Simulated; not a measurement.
# Band structure of CdI₂

A single layer of CdI₂ with a hexagonal cell, 3.4 Å from its lowest to its highest nuclei, a = 4.328 Å in the plane. The plot shows bands computed with PBE (a plane-wave cutoff of 420 eV and 7 × 7 × 1 k-points). Zero is the top of the valence band.

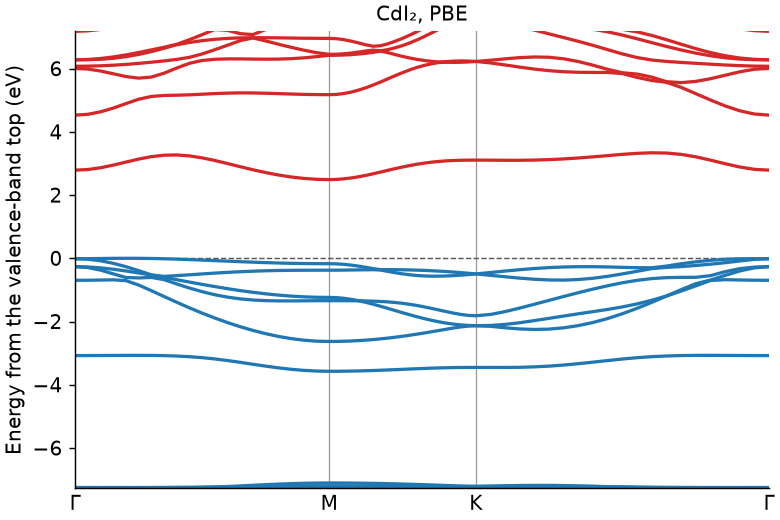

**Where on the path is the highest filled state?** Between Γ and M (about 20 % of the way from Γ). Another maximum, between Γ and K (about 5 % of the way from Γ), lies only 12 meV lower.

**Where is the bottom of the conduction band?** At M.

**Is the gap on this path direct, and how large is it?** Indirect, 2.49 eV; the smallest vertical gap is 2.66 eV.

Gaps from PBE tend to fall short of measured ones, often by a third or more. Spin–orbit coupling is left out.

Cost of the run (SCF and bands, PBE, CdI2, 3 atoms, k-mesh 7×7×1, cutoff 420 eV): 2.7 s of wall time on 4 threads of Intel Xeon 6975P-C (Granite Rapids), shared host.
